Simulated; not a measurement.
**Single-point calculation of AlO2**

The run: single-point calculation of AlO2 (C222₁, 12 atoms in the cell). Method and program: DFT, PBE, plane waves, PAW, spin-polarised.

The structure was made by swapping elements on the sites of another compound; it need not be a known phase. Figures and captions count atoms from 1; the log counts them from 0 in places.

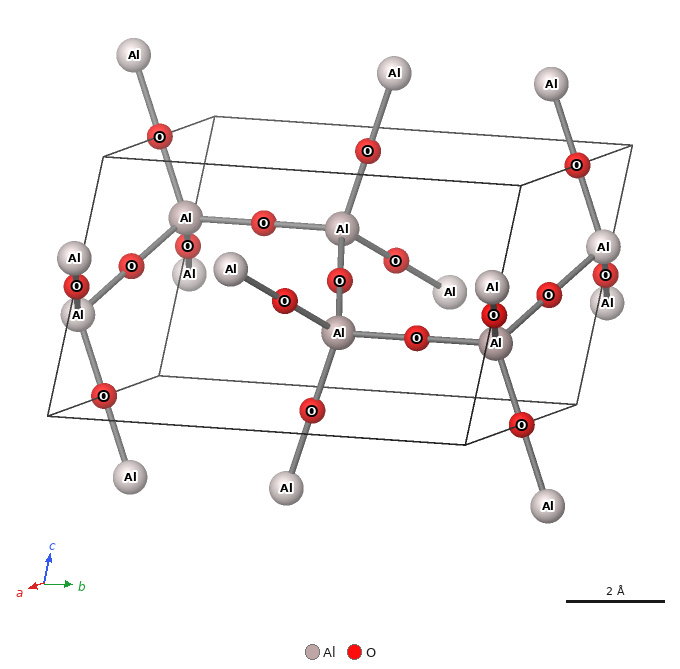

Figure 1. The structure as given in the input (ball-and-stick view of the cell of the calculation, seen slightly off an axis; neighbours outside the cell are drawn fainter). An atom can appear more than once, as a periodic image. Near neighbours in the periodic cell (some may lie outside the picture): Al has 4 O at 1.75 Å; O has 2 Al at 1.75 Å.

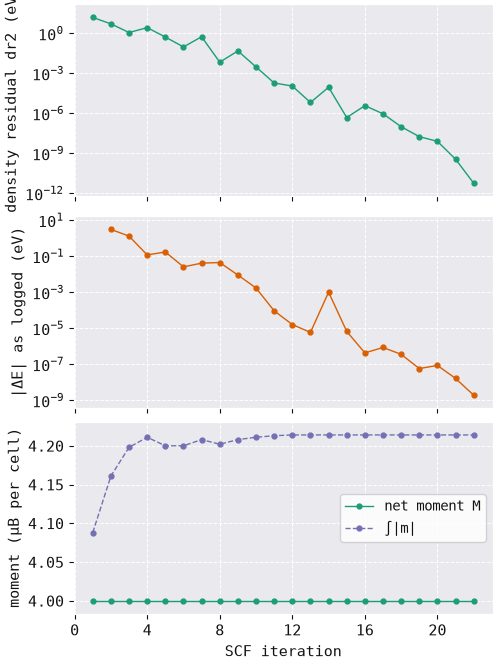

Figure 2. Convergence of the self-consistent field: density residual dr2, size of the energy change and magnetic moment against the SCF iteration. The residual falls unevenly and jumps up by a factor of two or more 5 times on the way down. The net moment stays at 4.0 μB per cell.

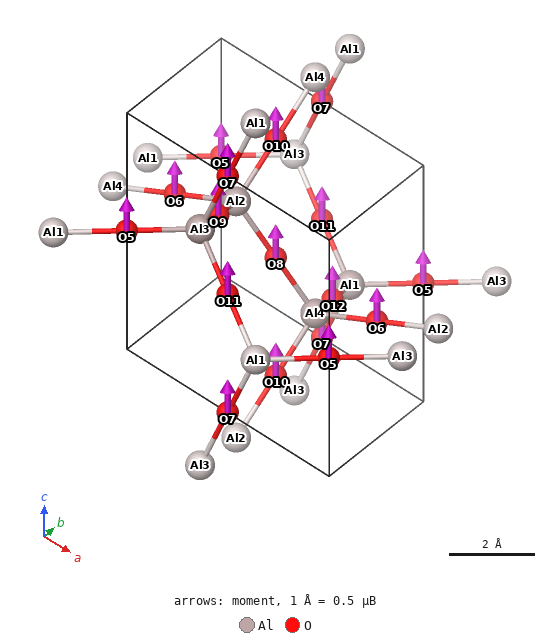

Figure 3. Magnetic moments of the sites as pink arrows (ball-and-stick view of the cell of the calculation, seen slightly off an axis; neighbours outside the cell are drawn fainter; atoms are numbered from 1 in the order of the input); small moments hardly show. The run is collinear, so the axis drawn is arbitrary. Site moments: O9, O12 (0.41 μB); O5, O6, O7, O8, O10, O11 (0.40 μB). They are counted near the atoms and needn't add up to the moment of the cell.

The input and output of the run follow.

### Input file
```yaml
crystal:
  lattice:
    - [5.6910348032, 0.0, -0.0264182911]
    - [0.0, 9.3105898642, 0.0]
    - [-2.8226059422, 0.0, 4.9625854333]
  atoms:
    - { symbol: Al, position: [0.6645821576, 0.9388689501, 0.3326169046] }
    - { symbol: Al, position: [0.3354178424, 0.4388689501, 0.6673830954] }
    - { symbol: Al, position: [0.3319893846, 0.0636321466, 0.6674233038] }
    - { symbol: Al, position: [0.6680106154, 0.5636321466, 0.3325766962] }
    - { symbol: O, position: [0.9977441891, 0.0020857099, 0.5000310218], spin: 0.45 }
    - { symbol: O, position: [0.0022558109, 0.5020857099, 0.4999689782], spin: 0.45 }
    - { symbol: O, position: [0.4976243134, 0.001254722, 2.63747e-05], spin: 0.43 }
    - { symbol: O, position: [0.5022681467, 0.5004094513, 0.4999843806], spin: 0.45 }
    - { symbol: O, position: [0.3339752218, 0.2512500203, 0.6679434359], spin: 0.46 }
    - { symbol: O, position: [0.5023756866, 0.501254722, 0.9999736253], spin: 0.43 }
    - { symbol: O, position: [0.4977318533, 1.0004094513, 0.5000156194], spin: 0.45 }
    - { symbol: O, position: [0.6660247782, 0.7512500203, 0.3320565641], spin: 0.46 }
basis:
  xc_grid: 2
kpoints:
  mp_grid: { grid: [8, 4, 8] }
hamiltonian:
  xc: pbe
scf:
  occupations: { method: tetrahedron }
output:
  forces: true
  eigenvalues: true
  stress: true
magnetization:
  spin_polarized: true
accuracy: high
```

Launch command:
```bash
dft run input.yaml --threads 2 --pin off --max-ram 5120MiB --backend cpu --events-out ev --progress --plain --runs-dir out
```

### Log
```
Warning: output.forces, output.stress, relax.cell or npt_langevin: where a Kohn–Sham band that disperses or a degenerate level is filled in part under the method tetrahedron, the forces or the stress that this run publishes need not agree with its energy (scf.occupations.method in the input reference, under Limitations); prefer a smearing scheme for the forces or the stress
Engine: dft, aarch64-unknown-linux-gnu
Pseudopotentials: kind: paw
Pseudopotential: Al, paw, valence charge 3, recommended cutoff 420 eV (normal), Al.paw
Pseudopotential: O, paw, valence charge 6, recommended cutoff 420 eV (normal), O.paw
Functional definition: PBE
  parameter kappa = 0.804
  parameter beta = 0.06672455060314922
  exchange = pbe_x(kappa = kappa, mu = beta*pi^2/3)
  correlation = pbe_c(beta = beta)
Crystal: 12 atoms, lattice volume = 262.258 Å³
Basis set: ecut = 420 eV, 5175 PW (Γ), exchange–correlation on 90×144×90 points (8 copies of the dense FFT grid, shifted against one another)
Bands: 44, of which v1, the nominal top of the filled ones, is band 30 counted from 1 (29 counted from 0)
Symmetry: 2 space group operations
Space group: P21 (ITA 4), of the structure as read, at distance tolerance 6.4e-5 Å
Magnetic group: BNS 4.7 (UNI 14), of the structure as read, at distance tolerance 6.4e-5 Å
k-points: 102 of 256 (time reversal used)
Non-local potential: Al, projectors of the file, l = 0: 2, l = 1: 2, l = 2: 1
Non-local potential: O, projectors of the file, l = 0: 2, l = 1: 2, l = 2: 1
PAW form: soft (Blöchl's): semilocal exchange-correlation on the pseudo side does not see the compensation charge
PAW one-centre angular grid: Al, 110 points (default); XC on 64 Gauss nodes
PAW one-centre angular grid: O, 110 points (default); XC on 64 Gauss nodes
Initial density: superposition of atomic densities (chi_scale 0.1, normalization cell, long waves kept (reshape's long-wave potential 0.03 eV rms))
Starting moments: Σ|m| = 3.58 μB on 8 of 12 sites
Initial wavefunctions: pseudopotential atomic-orbital guess
Functional: x = pbe(κ = 0.804, μ = 0.2195149727645171), c = pbe(β = 0.06672455060314922)
SCF iter   1: F=—  HF=-6698.289717 eV  |F-HF|=—  |Δ(HF+E_count)|=         —  Δρ=4.31e-2 (↑4.31e-2 ↓3.83e-2)  dr2=1.60e1  dr2_m=3.85e-1  M=4.000 μB ∫|m|=4.088 μB  β_m=1.00  ethr=3.10e-3  ⟨swp⟩=6.9  Hψ=39075  notcnv=0  defer=230
preconditioner: auto → none  [metal: no gap  n_scr=36 (ndim 8)  ℏωp=17.8 eV  f_vac=0.254  sad-step TF]
SCF iter   2: F=—  HF=-6695.152665 eV  |F-HF|=—  |Δ(HF+E_count)|=    3.14e0  Δρ=2.20e-2 (↑2.20e-2 ↓2.01e-2)  dr2=5.26e0  dr2_m=2.07e-2  M=4.000 μB ∫|m|=4.161 μB  β_m=1.00  ethr=3.10e-3  ⟨swp⟩=2.7  Hψ=18106  notcnv=0  defer=1618
SCF iter   3: F=—  HF=-6693.813000 eV  |F-HF|=—  |Δ(HF+E_count)|=    1.34e0  Δρ=1.45e-2 (↑1.06e-2 ↓1.45e-2)  dr2=1.18e0  dr2_m=4.94e-2  M=4.000 μB ∫|m|=4.198 μB  β_m=0.30  ethr=3.10e-3  ⟨swp⟩=2.8  Hψ=15291  notcnv=0  defer=1618
SCF iter   4: F=—  HF=-6693.933036 eV  |F-HF|=—  |Δ(HF+E_count)|=   1.20e-1  Δρ=2.37e-2 (↑7.85e-3 ↓2.37e-2)  dr2=2.74e0  dr2_m=2.37e-1  M=4.000 μB ∫|m|=4.211 μB  β_m=0.30  ethr=1.97e-3  ⟨swp⟩=2.2  Hψ=11973  notcnv=0  defer=1636
SCF iter   5: F=—  HF=-6693.756819 eV  |F-HF|=—  |Δ(HF+E_count)|=   1.76e-1  Δρ=1.04e-2 (↑2.37e-3 ↓1.04e-2)  dr2=5.41e-1  dr2_m=5.21e-2  M=4.000 μB ∫|m|=4.200 μB  β_m=0.30  ethr=1.97e-3  ⟨swp⟩=2.8  Hψ=12658  notcnv=0  defer=1644
SCF iter   6: F=—  HF=-6693.730654 eV  |F-HF|=—  |Δ(HF+E_count)|=   2.62e-2  Δρ=3.39e-3 (↑2.14e-3 ↓3.39e-3)  dr2=9.80e-2  dr2_m=4.65e-3  M=4.000 μB ∫|m|=4.200 μB  β_m=0.30  ethr=9.02e-4  ⟨swp⟩=1.2  Hψ=10093  notcnv=0  defer=1596
Mixer restart at iter 6: flushing history
spin-set hold released at iteration 6 (site moments contracting): the magnetisation degrees of freedom join the quasi-Newton model from the next iteration; the mixer history was flushed
SCF iter   7: F=—  HF=-6693.772780 eV  |F-HF|=—  |Δ(HF+E_count)|=   4.21e-2  Δρ=1.18e-2 (↑1.58e-3 ↓1.18e-2)  dr2=5.65e-1  dr2_m=7.69e-2  M=4.000 μB ∫|m|=4.208 μB  β_m=0.15  ethr=1.63e-4  ⟨swp⟩=2.4  Hψ=12774  notcnv=0  defer=1610  recentre
SCF iter   8: F=—  HF=-6693.727174 eV  |F-HF|=—  |Δ(HF+E_count)|=   4.56e-2  Δρ=1.56e-3 (↑1.56e-3 ↓1.21e-3)  dr2=7.03e-3  dr2_m=3.29e-3  M=4.000 μB ∫|m|=4.202 μB  β_m=0.31  ethr=1.63e-4  ⟨swp⟩=2.3  Hψ=13046  notcnv=0  defer=1610
SCF iter   9: F=—  HF=-6693.736392 eV  |F-HF|=—  |Δ(HF+E_count)|=   9.22e-3  Δρ=3.69e-3 (↑7.40e-4 ↓3.69e-3)  dr2=4.89e-2  dr2_m=9.13e-3  M=4.000 μB ∫|m|=4.208 μB  β_m=0.42  ethr=1.17e-5  ⟨swp⟩=2.9  Hψ=14867  notcnv=0  defer=1590
SCF iter  10: F=—  HF=-6693.734644 eV  |F-HF|=—  |Δ(HF+E_count)|=   1.75e-3  Δρ=6.08e-4 (↑5.28e-4 ↓6.08e-4)  dr2=3.08e-3  dr2_m=1.40e-4  M=4.000 μB ∫|m|=4.211 μB  β_m=0.42  ethr=1.17e-5  ⟨swp⟩=2.7  Hψ=14136  notcnv=0  defer=1590
SCF iter  11: F=—  HF=-6693.734549 eV  |F-HF|=—  |Δ(HF+E_count)|=   9.47e-5  Δρ=3.12e-4 (↑1.52e-4 ↓3.12e-4)  dr2=1.92e-4  dr2_m=1.02e-4  M=4.000 μB ∫|m|=4.213 μB  β_m=0.58  ethr=5.13e-6  ⟨swp⟩=2.2  Hψ=9910  notcnv=0  defer=1586
SCF iter  12: F=—  HF=-6693.734566 eV  |F-HF|=—  |Δ(HF+E_count)|=   1.64e-5  Δρ=1.84e-4 (↑9.74e-5 ↓1.84e-4)  dr2=1.14e-4  dr2_m=2.67e-5  M=4.000 μB ∫|m|=4.214 μB  β_m=0.53  ethr=3.19e-7  ⟨swp⟩=2.3  Hψ=13455  notcnv=0  defer=1586
SCF iter  13: F=—  HF=-6693.734560 eV  |F-HF|=—  |Δ(HF+E_count)|=   6.02e-6  Δρ=5.12e-5 (↑1.90e-5 ↓5.12e-5)  dr2=6.65e-6  dr2_m=2.33e-6  M=4.000 μB ∫|m|=4.214 μB  β_m=0.63  ethr=1.90e-7  ⟨swp⟩=2.9  Hψ=13728  notcnv=0  defer=1586
SCF iter  14: F=—  HF=-6693.735586 eV  |F-HF|=—  |Δ(HF+E_count)|=   1.03e-3  Δρ=1.38e-4 (↑2.30e-5 ↓1.38e-4)  dr2=9.22e-5  dr2_m=8.77e-6  M=4.000 μB ∫|m|=4.214 μB  β_m=0.63  ethr=1.11e-8  ⟨swp⟩=2.9  Hψ=15756  notcnv=0  defer=1586
SCF iter  15: F=—  HF=-6693.735580 eV  |F-HF|=—  |Δ(HF+E_count)|=   6.81e-6  Δρ=1.34e-5 (↑5.00e-6 ↓1.34e-5)  dr2=4.91e-7  dr2_m=1.23e-7  M=4.000 μB ∫|m|=4.214 μB  β_m=0.81  ethr=1.11e-8  ⟨swp⟩=2.5  Hψ=13453  notcnv=0  defer=1586
SCF iter  16: F=—  HF=-6693.735579 eV  |F-HF|=—  |Δ(HF+E_count)|=   4.37e-7  Δρ=2.83e-5 (↑4.60e-6 ↓2.83e-5)  dr2=3.84e-6  dr2_m=3.76e-7  M=4.000 μB ∫|m|=4.214 μB  β_m=0.81  ethr=8.18e-10  ⟨swp⟩=2.7  Hψ=13970  notcnv=0  defer=1586
SCF iter  17: F=—  HF=-6693.735580 eV  |F-HF|=—  |Δ(HF+E_count)|=   8.74e-7  Δρ=1.48e-5 (↑1.98e-6 ↓1.48e-5)  dr2=9.40e-7  dr2_m=1.09e-7  M=4.000 μB ∫|m|=4.214 μB  β_m=0.62  ethr=8.18e-10  ⟨swp⟩=2.6  Hψ=14317  notcnv=0  defer=1586
SCF iter  18: F=—  HF=-6693.735580 eV  |F-HF|=—  |Δ(HF+E_count)|=   3.63e-7  Δρ=4.99e-6 (↑7.54e-7 ↓4.99e-6)  dr2=1.01e-7  dr2_m=1.38e-8  M=4.000 μB ∫|m|=4.214 μB  β_m=0.76  ethr=8.18e-10  ⟨swp⟩=1.5  Hψ=7607  notcnv=0  defer=1586
iter 19 met the thresholds in force, and the SCF goes on for the forces or the stress (scf.convergence.dr2_threshold)
SCF iter  19: F=-6693.735580 eV  HF=-6693.735580 eV  |F-HF|=1.58e-8  |Δ(HF+E_count)|=   5.93e-8  Δρ=2.14e-6 (↑1.56e-7 ↓2.14e-6)  dr2=1.81e-8  dr2_m=2.69e-9  M=4.000 μB ∫|m|=4.214 μB  β_m=0.64  ethr=1.67e-10  ⟨swp⟩=10.0  Hψ=37564  notcnv=0
SCF iter  20: F=—  HF=-6693.735579 eV  |F-HF|=—  |Δ(HF+E_count)|=   8.77e-8  Δρ=1.25e-6 (↑2.86e-7 ↓1.25e-6)  dr2=8.05e-9  dr2_m=6.73e-10  M=4.000 μB ∫|m|=4.214 μB  β_m=0.44  ethr=3.02e-11  ⟨swp⟩=2.6  Hψ=10587  notcnv=0  defer=1586
SCF iter  21: F=—  HF=-6693.735579 eV  |F-HF|=—  |Δ(HF+E_count)|=   1.67e-8  Δρ=2.78e-7 (↑7.29e-8 ↓2.78e-7)  dr2=3.66e-10  dr2_m=3.64e-11  M=4.000 μB ∫|m|=4.214 μB  β_m=0.64  ethr=1.34e-11  ⟨swp⟩=1.4  Hψ=7574  notcnv=0  defer=1586
SCF iter  22: F=-6693.735579 eV  HF=-6693.735579 eV  |F-HF|=2.73e-12  |Δ(HF+E_count)|=   1.95e-9  Δρ=4.23e-8 (↑1.75e-8 ↓4.23e-8)  dr2=5.81e-12  dr2_m=1.03e-12  M=4.000 μB ∫|m|=4.214 μB  ethr=1.00e-12  ⟨swp⟩=3.0  Hψ=21961  notcnv=0
SCF 1 converged in 22 iterations: F = -6693.735579 eV  dr2 = 5.81e-12
  greatest PAW one-centre occupation: 0.869 electrons in one spin orbital (limit 2), on the O atom at site 11 (counted from 0), in its partial waves of l = 0
this state was not tested for a lower state beside it, because cold or Methfessel-Paxton smearing, or corrected tetrahedra, fill the levels in a way that the test cannot read (fill_not_monotonic; see scf.lower_state_search)
SCF converged after 22 iterations
Magnetization: 4.0000 μB (32.0000 up, 28.0000 down)
Absolute magnetization: 4.2141 μB (∫|ρ↑−ρ↓|, with the PAW one-centre terms)
Spin contamination: 0.0143 ħ² per cell (⟨S²⟩ above its minimum at these occupations)
Per-site moments (μB) at R_I (Å): [(-0.005286265870728886, 0.7200640636694049), (-0.005286265870728855, 0.7200640636694053), (-0.005286662286339267, 0.7200776008397853), (-0.005286662286339264, 0.7200776008397854), (0.4044736446118984, 0.7201558112056842), (0.40447364461189844, 0.7201558112056843), (0.4012176879212775, 0.7200640636694049), (0.4044658202024796, 0.7201629433486877), (0.41049181565985826, 0.7205808144120078), (0.40121768792127765, 0.7200640636694053), (0.40446582020247945, 0.7201629433486877), (0.41049181565985854, 0.7205808144120078)]
Free energy (F): -6693.735579 eV
Harris-Foulkes:  -6693.735579 eV  (|F-HF|=2.73e-12)
Internal energy: -6693.735239 eV  (E = F + TS)
E sigma→0 (E₀):  -6693.735579 eV
Entropy (-TS):   -0.000340 eV (-0.028 meV/atom)
Fermi energy:    -1.930063 eV
--- Per-component energies (eV) ---
  E_band       = -474.540887
  E_kinetic    = 1497.302663
  E_local      = -5097.417821  (includes V_loc(G=0)·N_el)
  E_nonlocal   = 427.638803
  E_hartree    = 1930.965708
  E_xc         = -744.133002
  E_vxc        = -861.113161  (∫ρ·V_xc dr)
  E_paw        = -3136.765683  (= ΣΔE_a)
  E_vpaw       = -302.902451  (= ΣTr[D̂ρ^β])
  E_aug_tail   = 0.019573  (compensation charges beyond the density's cutoff)
  E_ewald      = -1571.345480
  E_smearing   = -0.000340  (= −TS)
  E_closure    = -0.000000  (closes the sum)
  Σ components = -6693.735579   (vs F -6693.735579, Δ=0.00e0)
--- Forces (eV/Å), atoms counted from 1 ---
  atom   1  Al    -0.00025757     0.01686565    -0.00051579
  atom   2  Al     0.00025757     0.01686565     0.00051579
  atom   3  Al    -0.00025091    -0.01697853     0.00123412
  atom   4  Al     0.00025091    -0.01697853    -0.00123412
  atom   5  O     -0.00227523    -0.00485413    -0.00288136
  atom   6  O      0.00227523    -0.00485413     0.00288136
  atom   7  O      0.00305546     0.00025726    -0.00059746
  atom   8  O      0.00155696     0.00460134    -0.00265671
  atom   9  O      0.00000866     0.00020019     0.00076391
  atom  10  O     -0.00305546     0.00025726     0.00059746
  atom  11  O     -0.00155696     0.00460134     0.00265671
  atom  12  O     -0.00000866     0.00020019    -0.00076391
  max |Σ_I F_I| component: 1.84e-4 eV/Å
--- Stress (GPa, compression-positive) ---
       -0.003302       0.000000      -0.000152
        0.000000       0.002241      -0.000000
       -0.000151      -0.000000      -0.054457
  P = ⅓ Tr σ = -0.0185 GPa (-0.185 kbar)
--- Band table (eV; the first three rows and the last of 204) ---
  k-point 0 ↑: bands = ["-19.4763", "-19.2454", "-18.8019", "-18.5172", "-18.4937", "-18.4933", "-18.4893", "-18.4891", "-8.0759", "-7.4100", "-5.8786", "-5.5491", "-5.5471", "-5.5389", "-5.3354", "-5.3252", "-4.1665", "-3.9538", "-3.9330", "-3.7138", "-3.6943", "-3.5271", "-3.5200", "-3.4464", "-3.4366", "-3.4174", "-2.8798", "-2.8745", "-2.3835", "-2.3830", "-2.3660", "-2.3628", "3.3980", "5.4078", "5.6487", "7.4865", "8.3473", "8.3511", "8.3658", "8.3798", "8.5712", "8.5767", "9.2465", "9.2687"]
  k-point 1 ↑: bands = ["-19.4551", "-19.2229", "-18.8242", "-18.5179", "-18.5175", "-18.4969", "-18.4941", "-18.4895", "-8.0062", "-7.3364", "-5.9876", "-5.5796", "-5.5219", "-5.5106", "-5.2931", "-5.2760", "-4.1738", "-3.9705", "-3.9270", "-3.7320", "-3.6799", "-3.5659", "-3.5469", "-3.4417", "-3.4194", "-3.4059", "-2.9525", "-2.8867", "-2.4305", "-2.4304", "-2.4219", "-2.3808", "3.5454", "5.5495", "5.7169", "7.4180", "8.1673", "8.2891", "8.4084", "8.4124", "8.4738", "8.5465", "8.7094", "9.0632"]
  k-point 2 ↑: bands = ["-19.3955", "-19.1595", "-18.8880", "-18.5956", "-18.5182", "-18.5040", "-18.4952", "-18.4906", "-7.8140", "-7.1351", "-6.2319", "-5.6751", "-5.4556", "-5.4398", "-5.2120", "-5.1735", "-4.1894", "-4.0036", "-3.9032", "-3.7899", "-3.7610", "-3.6330", "-3.6019", "-3.4226", "-3.3416", "-3.3252", "-3.1192", "-2.9388", "-2.5943", "-2.5575", "-2.5530", "-2.3796", "3.9587", "5.9137", "5.9367", "6.9700", "7.7102", "8.0430", "8.0991", "8.4254", "8.4642", "8.5622", "8.7420", "9.0361"]
  k-point 101 ↓: bands = ["-18.4809", "-18.4809", "-18.1138", "-18.1138", "-17.7486", "-17.7486", "-17.7371", "-17.7371", "-6.9699", "-6.9699", "-5.8735", "-5.8735", "-4.8853", "-4.8853", "-4.8744", "-4.8744", "-3.3486", "-3.3486", "-3.0888", "-3.0888", "-2.9707", "-2.9707", "-2.7916", "-2.7916", "-2.5615", "-2.5615", "-2.0420", "-2.0420", "-1.8917", "-1.8917", "-1.5899", "-1.5899", "5.8892", "5.8892", "6.0677", "6.0677", "7.9993", "7.9993", "8.5018", "8.5018", "8.7103", "8.7103", "9.1706", "9.1706"]
```

### Summary

- outcome: converged
- space group (tolerance 0.01 Å): C222₁ (20)
- electrons treated: 60
- free energy: −6693.7356 eV
- Fermi energy: −1.930 eV
- gap on the k-point mesh: none (metallic)
- net moment of the cell: 4.00 μB
- integrated absolute moment: 4.21 μB
- pressure: −0.02 GPa
- largest force (length of the vector): 0.017 eV/Å
- hardware: 2 threads of Arm Neoverse V2, 24 GiB of memory available, shared host
- wall time: 2.7 min (CPU time 5.3 min)
- peak memory: 1.7 GiB

### Notes

Settings chosen away from the usual ones: accuracy set to high; basis.xc_grid set to 2; scf.occupations.width removed; scf.occupations.method set to tetrahedron (from gaussian); basis.ecutwfc removed. The program warns: the state was not tested for a lower one; forces and stress from tetrahedron occupations may miss the slope of the energy.
